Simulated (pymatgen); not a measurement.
# The Debye–Waller factor in a powder pattern: BiSI

BiSI in the orthorhombic space group Pnma, with a = 8.460 Å, b = 4.140 Å and c = 10.150 Å. The lines were computed for Cu Kα₁ radiation (1.5406 Å) by kinematic theory, once with the atoms at rest and then with B factors that average 1.03 Å², 2.05 Å² and 4.11 Å². Each pattern is scaled to its strongest line; the right panel compares each line with its height for atoms at rest, relative to the line at the lowest angle.

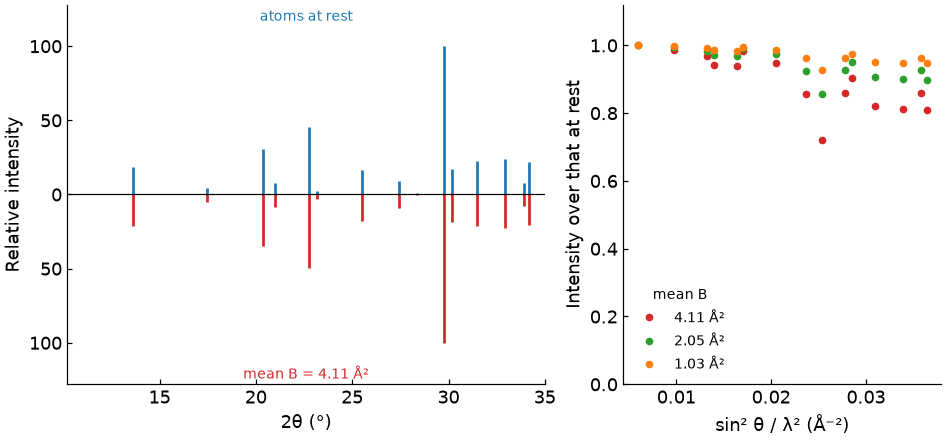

Thermal motion leaves every line where it is and weakens it by exp(−2B sin² θ/λ²), the more the higher the angle. (013) at 34.20°, the line at the highest angle that all runs share, keeps 81 % of its intensity when B averages 4.11 Å², measured against (101) at 13.62°. The formula with that mean B gives 78 %.

What the underlying runs cost (pymatgen, X-ray powder pattern, BiSI): 4 runs, 1.9 s each, on 1 thread of Arm Neoverse N1, shared host.
